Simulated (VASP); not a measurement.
# FeGe: magnetic orders, part 2 of 3

Aim: compare collinear orders of FeGe. The start is a cell from a database of measured crystal structures.

VASP 6.6.1, plane waves and PAW; the level of theory is named at each step.

Still holding for the runs below: The magnetic state follows from one typed start and may not be the lowest. The k-mesh is coarse for a metal. A U on the itinerant d states of such a compound is hard to justify; it moves the bands at the Fermi level and favours large moments.

So far, largest spin moment in the PAW sphere (μB): step 2 (magnetic order, start order fm, signs ++++) 1.89.

The database entry behind the starting cell differs from later determinations by our own check (about 0.2 % short), so it need not match the best structure at ambient conditions.

## Step 3: Magnetic order, start order AFM 1, signs ++--

This step: LDA, DFT+U (Fe d 2 eV), spin-polarised, from moments of both signs; plane waves and PAW (Ge_d, Fe) (VASP 6.6.1).

The input, INCAR:

```
SYSTEM = FeGe
PREC = Normal
ENCUT = 380
EDIFF = 1E-06
NELM = 150
ISMEAR = 0
SIGMA = 0.05
LREAL = .FALSE.
ALGO = Normal
GGA = CA
NBANDS = 58
ISPIN = 2
MAGMOM = 0 0 0 0 3 3 -3 -3
LDAU = .TRUE.
LDAUTYPE = 2
LDAUL = -1 2
LDAUU = 0 2
LDAUJ = 0 0
LDAUPRINT = 1
LASPH = .TRUE.
LMAXMIX = 4
LORBIT = 11
LWAVE = .FALSE.
LCHARG = .TRUE.
AMIX = 0.2
BMIX = 1E-04
AMIX_MAG = 0.8
BMIX_MAG = 1E-04
```

The input, POSCAR:

```
FeGe
1.0
    4.6890000000      0.0000000000      0.0000000000
    0.0000000000      4.6890000000      0.0000000000
    0.0000000000      0.0000000000      4.6890000000
Ge Fe
4 4
Direct
    0.1580000000      0.3420000000      0.6580000000
    0.3420000000      0.6580000000      0.1580000000
    0.6580000000      0.1580000000      0.3420000000
    0.8420000000      0.8420000000      0.8420000000
    0.8650000000      0.6350000000      0.3650000000
    0.6350000000      0.3650000000      0.8650000000
    0.3650000000      0.8650000000      0.6350000000
    0.1350000000      0.1350000000      0.1350000000
```

The input, KPOINTS:

```
Automatic mesh
0
Gamma
4 4 4
0 0 0
```

PAW data sets: Ge_d and Fe (LDA family, release 64).

Launch:

```console
> mpirun -np 1 vasp_std
```

The program printed:

```text
[... set-up lines as in an earlier step ...]
 entering main loop
       N       E                     dE             d eps       ncg     rms          rms(c)
DAV:   1     0.876719621460E+03    0.87672E+03   -0.29448E+04  7266   0.336E+03
DAV:   2     0.127806386075E+03   -0.74891E+03   -0.71234E+03  6264   0.799E+02
DAV:   3    -0.426453079182E+02   -0.17045E+03   -0.16184E+03  6272   0.240E+02
DAV:   4    -0.557529821184E+02   -0.13108E+02   -0.12817E+02  7502   0.773E+01
DAV:   5    -0.561065033332E+02   -0.35352E+00   -0.35206E+00  7510   0.144E+01    0.249E+01
DAV:   6    -0.515975043825E+02    0.45090E+01   -0.20087E+01  7548   0.455E+01    0.123E+01
DAV:   7    -0.513354817237E+02    0.26202E+00   -0.25603E+00  7562   0.180E+01    0.744E+00
DAV:   8    -0.511967041535E+02    0.13878E+00   -0.61677E-01  8618   0.549E+00    0.453E+00
DAV:   9    -0.511590403198E+02    0.37664E-01   -0.44066E-01  8248   0.438E+00    0.107E+00
DAV:  10    -0.511684530436E+02   -0.94127E-02   -0.85250E-02  6922   0.346E+00    0.738E-01
DAV:  11    -0.511730537562E+02   -0.46007E-02   -0.12330E-02  6976   0.847E-01    0.393E-01
DAV:  12    -0.511755891047E+02   -0.25353E-02   -0.33703E-03  8106   0.315E-01    0.200E-01
DAV:  13    -0.511763320127E+02   -0.74291E-03   -0.24224E-03  7406   0.352E-01    0.105E-01
DAV:  14    -0.511764165151E+02   -0.84502E-04   -0.77415E-04  8116   0.233E-01    0.540E-02
DAV:  15    -0.511764602269E+02   -0.43712E-04   -0.11932E-04  7046   0.755E-02    0.303E-02
DAV:  16    -0.511764821860E+02   -0.21959E-04   -0.10199E-04  6784   0.543E-02    0.200E-02
DAV:  17    -0.511764860484E+02   -0.38624E-05   -0.18253E-05  7184   0.361E-02    0.926E-03
DAV:  18    -0.511764887281E+02   -0.26798E-05   -0.82869E-06  4310   0.140E-02    0.631E-03
DAV:  19    -0.511764899225E+02   -0.11944E-05   -0.51518E-06  4282   0.904E-03    0.411E-03
DAV:  20    -0.511764901894E+02   -0.26686E-06   -0.15571E-06  3728   0.642E-03
   1 F= -.51176490E+02 E0= -.51175059E+02  d E =-.286242E-02  mag=    -0.0000
```

It took 2.2 min on 1 MPI rank of AMD EPYC 9R14 (Zen 4), shared host; peak memory 0.21 GiB.

Parts of OUTCAR (step 3):

```text
 Found     27 irreducible k-points:

   k-points           NKPTS =     27   k-points in BZ     NKDIM =     27   number of bands    NBANDS=     58

   NELECT =      88.0000    total number of electrons

atom =   5  type =  2  l = 2

 onsite density matrix

spin component  1

  0.8407 -0.0025  0.0035  0.0045  0.0094
 -0.0025  0.8340 -0.0089  0.0049 -0.0238
  0.0035 -0.0089  0.8593 -0.0098 -0.0070
  0.0045  0.0049 -0.0098  0.8336 -0.0121
  0.0094 -0.0238 -0.0070 -0.0121  0.8303

spin component  2

  0.3782  0.1066  0.0177 -0.1320 -0.0176
  0.1066  0.4407  0.0710 -0.0175 -0.0571
  0.0177  0.0710  0.4261 -0.0225  0.0288
 -0.1320 -0.0175 -0.0225  0.4678 -0.0733
 -0.0176 -0.0571  0.0288 -0.0733  0.5946

 occupancies and eigenvectors

  o =  0.2450  v =  0.0000  0.0000  0.0000  0.0000  0.0000  0.7737 -0.4128  0.1341  0.4581  0.0566      0.0000  0.0000  0.0000  0.0000  0.0000  0.0000  0.0000  0.0000  0.0000  0.0000
  o =  0.3523  v =  0.0000  0.0000  0.0000  0.0000  0.0000 -0.1700 -0.5809  0.6165 -0.3751 -0.3360      0.0000  0.0000  0.0000  0.0000  0.0000  0.0000  0.0000  0.0000  0.0000  0.0000
  o =  0.4510  v =  0.0000  0.0000  0.0000  0.0000  0.0000 -0.2349  0.3726  0.7127  0.4955  0.2292      0.0000  0.0000  0.0000  0.0000  0.0000  0.0000  0.0000  0.0000  0.0000  0.0000
  o =  0.6155  v =  0.0000  0.0000  0.0000  0.0000  0.0000  0.5235  0.5943  0.2531 -0.3717 -0.4129      0.0000  0.0000  0.0000  0.0000  0.0000  0.0000  0.0000  0.0000  0.0000  0.0000
  o =  0.6437  v =  0.0000  0.0000  0.0000  0.0000  0.0000  0.2080 -0.0145  0.1731 -0.5155  0.8129      0.0000  0.0000  0.0000  0.0000  0.0000  0.0000  0.0000  0.0000  0.0000  0.0000
  o =  0.8023  v = -0.1974  0.5472  0.2370  0.2949  0.7200  0.0000  0.0000  0.0000  0.0000  0.0000      0.0000  0.0000  0.0000  0.0000  0.0000  0.0000  0.0000  0.0000  0.0000  0.0000
  o =  0.8268  v =  0.3533  0.5520 -0.1086 -0.7472  0.0191  0.0000  0.0000  0.0000  0.0000  0.0000      0.0000  0.0000  0.0000  0.0000  0.0000  0.0000  0.0000  0.0000  0.0000  0.0000
  o =  0.8425  v =  0.8648  0.1082  0.1181  0.4697 -0.0764  0.0000  0.0000  0.0000  0.0000  0.0000      0.0000  0.0000  0.0000  0.0000  0.0000  0.0000  0.0000  0.0000  0.0000  0.0000
  o =  0.8582  v = -0.2282  0.3879  0.6566  0.0679 -0.6014  0.0000  0.0000  0.0000  0.0000  0.0000      0.0000  0.0000  0.0000  0.0000  0.0000  0.0000  0.0000  0.0000  0.0000  0.0000
  o =  0.8681  v =  0.1904 -0.4833  0.6978 -0.3598  0.3372  0.0000  0.0000  0.0000  0.0000  0.0000      0.0000  0.0000  0.0000  0.0000  0.0000  0.0000  0.0000  0.0000  0.0000  0.0000

atom =   6  type =  2  l = 2

 onsite density matrix

spin component  1

  0.8407  0.0025  0.0035 -0.0045  0.0094
  0.0025  0.8340  0.0089  0.0049  0.0238
  0.0035  0.0089  0.8593  0.0098 -0.0070
 -0.0045  0.0049  0.0098  0.8336  0.0121
  0.0094  0.0238 -0.0070  0.0121  0.8303

spin component  2

  0.3782 -0.1066  0.0177  0.1320 -0.0176
 -0.1066  0.4407 -0.0710 -0.0175  0.0571
  0.0177 -0.0710  0.4261  0.0225  0.0288
  0.1320 -0.0175  0.0225  0.4678  0.0733
 -0.0176  0.0571  0.0288  0.0733  0.5946

 occupancies and eigenvectors

  o =  0.2450  v =  0.0000  0.0000  0.0000  0.0000  0.0000  0.7737  0.4128  0.1341 -0.4581  0.0566      0.0000  0.0000  0.0000  0.0000  0.0000  0.0000  0.0000  0.0000  0.0000  0.0000
  o =  0.3523  v =  0.0000  0.0000  0.0000  0.0000  0.0000  0.1700 -0.5809 -0.6165 -0.3751  0.3360      0.0000  0.0000  0.0000  0.0000  0.0000  0.0000  0.0000  0.0000  0.0000  0.0000
  o =  0.4510  v =  0.0000  0.0000  0.0000  0.0000  0.0000 -0.2349 -0.3726  0.7127 -0.4955  0.2292      0.0000  0.0000  0.0000  0.0000  0.0000  0.0000  0.0000  0.0000  0.0000  0.0000
  o =  0.6155  v =  0.0000  0.0000  0.0000  0.0000  0.0000 -0.5235  0.5943 -0.2531 -0.3717  0.4129      0.0000  0.0000  0.0000  0.0000  0.0000  0.0000  0.0000  0.0000  0.0000  0.0000
  o =  0.6437  v =  0.0000  0.0000  0.0000  0.0000  0.0000  0.2080  0.0145  0.1731  0.5155  0.8129      0.0000  0.0000  0.0000  0.0000  0.0000  0.0000  0.0000  0.0000  0.0000  0.0000
  o =  0.8023  v = -0.1974 -0.5472  0.2370 -0.2949  0.7200  0.0000  0.0000  0.0000  0.0000  0.0000      0.0000  0.0000  0.0000  0.0000  0.0000  0.0000  0.0000  0.0000  0.0000  0.0000
  o =  0.8268  v =  0.3533 -0.5520 -0.1086  0.7472  0.0191  0.0000  0.0000  0.0000  0.0000  0.0000      0.0000  0.0000  0.0000  0.0000  0.0000  0.0000  0.0000  0.0000  0.0000  0.0000
  o =  0.8425  v =  0.8648 -0.1082  0.1181 -0.4697 -0.0764  0.0000  0.0000  0.0000  0.0000  0.0000      0.0000  0.0000  0.0000  0.0000  0.0000  0.0000  0.0000  0.0000  0.0000  0.0000
  o =  0.8582  v =  0.2282  0.3879 -0.6566  0.0679  0.6014  0.0000  0.0000  0.0000  0.0000  0.0000      0.0000  0.0000  0.0000  0.0000  0.0000  0.0000  0.0000  0.0000  0.0000  0.0000
  o =  0.8681  v = -0.1904 -0.4833 -0.6978 -0.3598 -0.3372  0.0000  0.0000  0.0000  0.0000  0.0000      0.0000  0.0000  0.0000  0.0000  0.0000  0.0000  0.0000  0.0000  0.0000  0.0000

atom =   7  type =  2  l = 2

 onsite density matrix

spin component  1

  0.3782 -0.1066 -0.0177 -0.1320  0.0176
 -0.1066  0.4407  0.0710  0.0175 -0.0571
 -0.0177  0.0710  0.4261  0.0225  0.0288
 -0.1320  0.0175  0.0225  0.4678  0.0733
  0.0176 -0.0571  0.0288  0.0733  0.5946

spin component  2

  0.8407  0.0025 -0.0035  0.0045 -0.0094
  0.0025  0.8340 -0.0089 -0.0049 -0.0238
 -0.0035 -0.0089  0.8593  0.0098 -0.0070
[...]
-0.0025  0.8340  0.0089 -0.0049  0.0238
 -0.0035  0.0089  0.8593 -0.0098 -0.0070
 -0.0045 -0.0049 -0.0098  0.8336 -0.0121
 -0.0094  0.0238 -0.0070 -0.0121  0.8303

 occupancies and eigenvectors

  o =  0.2450  v =  0.7737 -0.4128 -0.1341 -0.4581 -0.0566  0.0000  0.0000  0.0000  0.0000  0.0000      0.0000  0.0000  0.0000  0.0000  0.0000  0.0000  0.0000  0.0000  0.0000  0.0000
  o =  0.3523  v = -0.1700 -0.5809 -0.6165  0.3751  0.3360  0.0000  0.0000  0.0000  0.0000  0.0000      0.0000  0.0000  0.0000  0.0000  0.0000  0.0000  0.0000  0.0000  0.0000  0.0000
  o =  0.4510  v =  0.2349 -0.3726  0.7127  0.4955  0.2292  0.0000  0.0000  0.0000  0.0000  0.0000      0.0000  0.0000  0.0000  0.0000  0.0000  0.0000  0.0000  0.0000  0.0000  0.0000
  o =  0.6155  v = -0.5235 -0.5943  0.2531 -0.3717 -0.4129  0.0000  0.0000  0.0000  0.0000  0.0000      0.0000  0.0000  0.0000  0.0000  0.0000  0.0000  0.0000  0.0000  0.0000  0.0000
  o =  0.6437  v = -0.2080  0.0145  0.1731 -0.5155  0.8129  0.0000  0.0000  0.0000  0.0000  0.0000      0.0000  0.0000  0.0000  0.0000  0.0000  0.0000  0.0000  0.0000  0.0000  0.0000
  o =  0.8023  v =  0.0000  0.0000  0.0000  0.0000  0.0000  0.1974 -0.5472  0.2370  0.2949  0.7200      0.0000  0.0000  0.0000  0.0000  0.0000  0.0000  0.0000  0.0000  0.0000  0.0000
  o =  0.8268  v =  0.0000  0.0000  0.0000  0.0000  0.0000  0.3533  0.5520  0.1086  0.7472 -0.0191      0.0000  0.0000  0.0000  0.0000  0.0000  0.0000  0.0000  0.0000  0.0000  0.0000
  o =  0.8425  v =  0.0000  0.0000  0.0000  0.0000  0.0000  0.8648  0.1082 -0.1181 -0.4697  0.0764      0.0000  0.0000  0.0000  0.0000  0.0000  0.0000  0.0000  0.0000  0.0000  0.0000
  o =  0.8582  v =  0.0000  0.0000  0.0000  0.0000  0.0000  0.2282 -0.3879  0.6566  0.0679 -0.6014      0.0000  0.0000  0.0000  0.0000  0.0000  0.0000  0.0000  0.0000  0.0000  0.0000
  o =  0.8681  v =  0.0000  0.0000  0.0000  0.0000  0.0000 -0.1904  0.4833  0.6978 -0.3598  0.3372      0.0000  0.0000  0.0000  0.0000  0.0000  0.0000  0.0000  0.0000  0.0000  0.0000

 E-fermi :   7.8994

 spin component 1
 k-point     1 :       0.0000    0.0000    0.0000
  band No.  band energies     occupation
    ...
     40       6.8701      1.00000
     41       6.8710      1.00000
     42       7.0921      1.00000
     43       7.3140      1.00000
     44       7.8163      0.99068
     45       8.0029      0.00171
     46       8.4121      0.00000
     47       8.8689      0.00000
     48       9.5151      0.00000
     49       9.6257      0.00000
    ...

 k-point     2 :       0.2500    0.0000    0.0000
  band No.  band energies     occupation
    ...
     40       6.4178      1.00000
     41       6.8119      1.00000
     42       7.1028      1.00000
     43       7.6069      1.00000
     44       7.7412      1.00000
     45       7.9509      0.07273
     46       8.4086      0.00000
     47       9.0714      0.00000
     48       9.2167      0.00000
     49       9.5648      0.00000
    ...

 k-point     3 :       0.0000    0.2500    0.0000
  band No.  band energies     occupation
    ...
     40       6.4340      1.00000
     41       6.8446      1.00000
     42       7.1508      1.00000
     43       7.4474      1.00000
     44       7.7504      0.99999
     45       7.9821      0.00971
     46       8.4641      0.00000
     47       8.9982      0.00000
     48       9.3721      0.00000
     49       9.4827      0.00000
    ...

 k-point     4 :       0.0000    0.0000    0.2500
  band No.  band energies     occupation
    ...
     39       6.4106      1.00000
     40       6.4145      1.00000
     41       6.9247      1.00000
     42       7.0606      1.00000
     43       7.4353      1.00000
     44       7.9814      0.01022
     45       8.0215      0.00028
     46       8.1065      0.00000
     47       8.9100      0.00000
     48       9.4393      0.00000
    ...

  Total       -4.8582925     -5.6675370     -6.2733552      0.0000000      0.0000000      0.0000000
  in kB      -75.5011459    -88.0773510    -97.4921762      0.0000000      0.0000000      0.0000000
  external PRESSURE =     -87.0235577 kB  Pullay stress =       0.0000000 kB

 POSITION                                       TOTAL-FORCE (eV/Angst)
 -----------------------------------------------------------------------------------
      0.74086      1.60364      3.08536         0.115205     -0.002029      0.107792
      1.60364      3.08536      0.74086        -0.115205      0.002029      0.107792
      3.08536      0.74086      1.60364         0.115205      0.002029     -0.107792
      3.94814      3.94814      3.94814        -0.115205     -0.002029     -0.107792
      4.05599      2.97751      1.71149        -0.178544     -0.364634      0.063020
      2.97751      1.71149      4.05599         0.178544      0.364634      0.063020
      1.71149      4.05599      2.97751        -0.178544      0.364634     -0.063020
      0.63301      0.63301      0.63301         0.178544     -0.364634     -0.063020
 -----------------------------------------------------------------------------------
    total drift:                                0.000001      0.000001     -0.000000

  FREE ENERGIE OF THE ION-ELECTRON SYSTEM (eV)
  ---------------------------------------------------
  free  energy   TOTEN  =       -51.1764901894 eV

  energy  without entropy=      -51.1736277686  energy(sigma->0) =      -51.17505898

 total charge
# of ion       s       p       d       tot
------------------------------------------
    1        1.138   1.247  10.105  12.490
    2        1.138   1.247  10.105  12.490
    3        1.138   1.247  10.105  12.490
    4        1.138   1.247  10.105  12.490
    5        0.381   0.494   6.474   7.349
    6        0.381   0.494   6.474   7.349
    7        0.381   0.494   6.474   7.349
    8        0.381   0.494   6.474   7.349
--------------------------------------------------
tot          6.076   6.961  66.316  79.353

 magnetization (x)
# of ion       s       p       d       tot
------------------------------------------
    1       -0.004   0.019  -0.001   0.014
    2       -0.004   0.019  -0.001   0.014
    3        0.004  -0.019   0.001  -0.014
    4        0.004  -0.019   0.001  -0.014
    5        0.014   0.017   1.890   1.921
    6        0.014   0.017   1.890   1.921
    7       -0.014  -0.017  -1.890  -1.921
    8       -0.014  -0.017  -1.890  -1.921
--------------------------------------------------
tot          0.000   0.000   0.000   0.000

[... 7 parts as in an earlier step ...]

[... 5 further parts left out ...]
```

Numbers from this step:

```
electronic cycles       : 20
free energy (TOTEN)     : -51.1765 eV
energy at zero smearing : -51.1751 eV
Fermi energy            : 7.899 eV
```

Spin moment in the PAW sphere by atom:

| atom | spin moment in the PAW sphere (μB) |
| --- | --- |
| Ge1 | 0.01 |
| Ge2 | 0.01 |
| Ge3 | -0.01 |
| Ge4 | -0.01 |
| Fe5 | 1.92 |
| Fe6 | 1.92 |
| Fe7 | -1.92 |
| Fe8 | -1.92 |

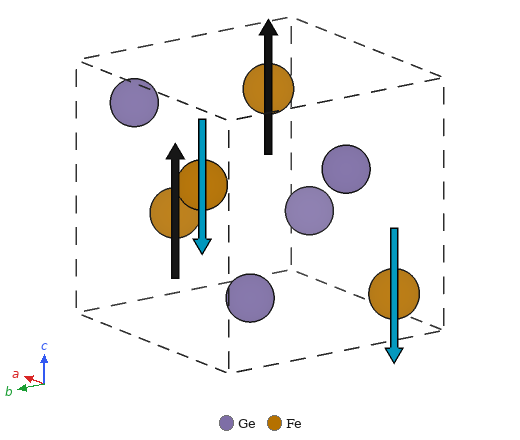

Spin moment in the PAW sphere as arrows, the longest 1.92 μB. Up and down stand for the sign. Arrows give size and sign along the axis of quantisation, drawn up and down the page. The two directions have two colours.

Force by atom:

| atom | x (eV/Å) | y (eV/Å) | z (eV/Å) | size |
| --- | --- | --- | --- | --- |
| Ge1 | 0.115 | -0.002 | 0.108 | 0.158 |
| Ge2 | -0.115 | 0.002 | 0.108 | 0.158 |
| Ge3 | 0.115 | 0.002 | -0.108 | 0.158 |
| Ge4 | -0.115 | -0.002 | -0.108 | 0.158 |
| Fe5 | -0.179 | -0.365 | 0.063 | 0.411 |
| Fe6 | 0.179 | 0.365 | 0.063 | 0.411 |
| Fe7 | -0.179 | 0.365 | -0.063 | 0.411 |
| Fe8 | 0.179 | -0.365 | -0.063 | 0.411 |

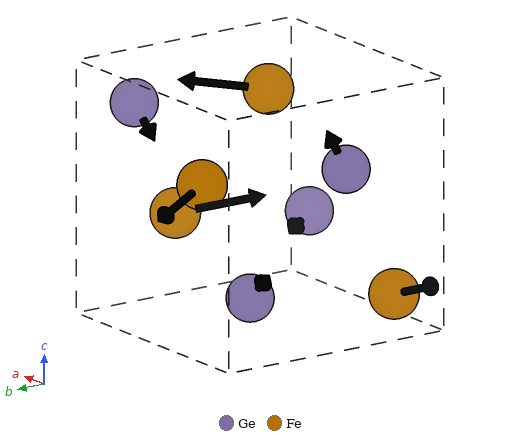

Force as arrows, the longest 0.411 eV/Å.

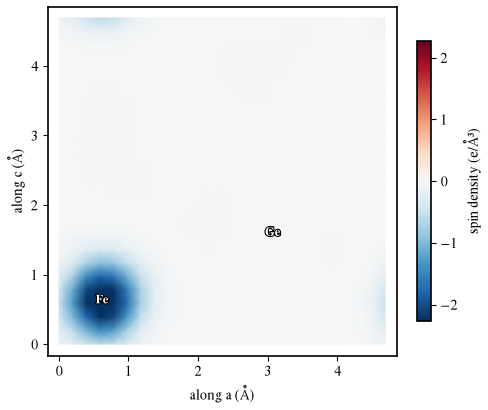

Spin density in the ac plane at fractional y = 0.135, with atoms of Ge and Fe within 0.2 Å of it.

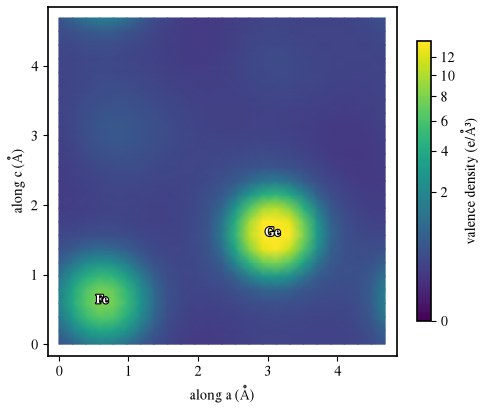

Valence density in the ac plane at fractional y = 0.135, with atoms of Ge and Fe within 0.2 Å of it. It is the smooth field of the valence electrons, not physical close to the nuclei. The colour scale is stretched toward low values.

The largest moment at the end is 1.92 μB, and the moments of the cell sum to 0.00 μB.

## Step 4: Magnetic order, start order ferri 2, signs +++-

INCAR, as its differences from that of step 3:

```diff
@@ -12,3 +12,3 @@
 ISPIN = 2
-MAGMOM = 0 0 0 0 3 3 -3 -3
+MAGMOM = 0 0 0 0 3 3 3 -3
 LDAU = .TRUE.
@@ -23,3 +23,3 @@
 LWAVE = .FALSE.
-LCHARG = .TRUE.
+LCHARG = .FALSE.
 AMIX = 0.2
```

POSCAR is that of step 3.

KPOINTS is that of step 3.

Launch:

```console
> mpirun -np 1 vasp_std
```

The program printed:

```text
[... set-up lines as in an earlier step ...]
 entering main loop
       N       E                     dE             d eps       ncg     rms          rms(c)
DAV:   1     0.870453552183E+03    0.87045E+03   -0.29448E+04  3744   0.336E+03
DAV:   2     0.127313858078E+03   -0.74314E+03   -0.70587E+03  3248   0.792E+02
DAV:   3    -0.427033209877E+02   -0.17002E+03   -0.16058E+03  3248   0.239E+02
DAV:   4    -0.556746344104E+02   -0.12971E+02   -0.12687E+02  3940   0.774E+01
[...]
DAV:  19    -0.512548702822E+02   -0.31825E-05   -0.95364E-06  2796   0.205E-02    0.745E-03
DAV:  20    -0.512548716447E+02   -0.13624E-05   -0.29527E-06  1960   0.929E-03    0.495E-03
DAV:  21    -0.512548725477E+02   -0.90303E-06   -0.32085E-06  1704   0.811E-03
   1 F= -.51254873E+02 E0= -.51251047E+02  d E =-.765101E-02  mag=     3.6698
```

Wall time 77 s (1 MPI rank); peak memory 0.15 GiB.

From OUTCAR (step 4):

```text
  Total       -5.8602810     -5.8602810     -5.8602810     -0.0912605     -0.0912605     -0.0912605
  in kB      -91.0727238    -91.0727238    -91.0727238     -1.4182494     -1.4182494     -1.4182494
  external PRESSURE =     -91.0727238 kB  Pullay stress =       0.0000000 kB

 POSITION                                       TOTAL-FORCE (eV/Angst)
 -----------------------------------------------------------------------------------
      0.74086      1.60364      3.08536        -0.078917     -0.277767      0.114204
      1.60364      3.08536      0.74086        -0.277767      0.114204     -0.078917
      3.08536      0.74086      1.60364         0.114204     -0.078917     -0.277767
      3.94814      3.94814      3.94814         0.136470      0.136470      0.136470
      4.05599      2.97751      1.71149        -0.024574     -0.051606      0.200542
      2.97751      1.71149      4.05599        -0.051606      0.200542     -0.024574
      1.71149      4.05599      2.97751         0.200542     -0.024574     -0.051606
      0.63301      0.63301      0.63301        -0.018352     -0.018352     -0.018352
 -----------------------------------------------------------------------------------
    total drift:                               -0.000087     -0.000087     -0.000088

  FREE ENERGIE OF THE ION-ELECTRON SYSTEM (eV)
  ---------------------------------------------------
  free  energy   TOTEN  =       -51.2548725477 eV

  energy  without entropy=      -51.2472215378  energy(sigma->0) =      -51.25104704

 magnetization (x)
# of ion       s       p       d       tot
------------------------------------------
    1       -0.005  -0.044  -0.006  -0.055
    2       -0.005  -0.044  -0.006  -0.055
    3       -0.005  -0.044  -0.006  -0.055
    4        0.002  -0.078  -0.003  -0.079
    5        0.006   0.001   1.948   1.955
    6        0.006   0.001   1.948   1.955
    7        0.006   0.001   1.948   1.955
    8       -0.022  -0.029  -1.751  -1.803
--------------------------------------------------
tot         -0.017  -0.235   4.071   3.819

[... 1 part as in an earlier step ...]

[... 2 further parts left out ...]
[key lines of the parts left out:]
E-fermi :   7.8274
```

The largest moment at the end is 1.96 μB, and the moments of the cell sum to 3.67 μB.

(Part 2 of 3 ends here.)

[Lines on the potential files, build, host, timing and source positions are cut from VASP's logs without a mark.]

[Logs are printed without paths, hosts, clocks, repeated set-up lines and the standing remarks that a program may print on its own settings, such as how far it seeks lower states.]

[Hosts, paths, dates, database ids (printed as entryN), source tags and the programs' standing remarks are cut or masked in the printed files.]

[Runs that stopped without an error message from VASP are left out.]

[In band tables of VASP the shares of atoms and orbitals are scaled to a sum of 1 inside the atoms' spheres.]
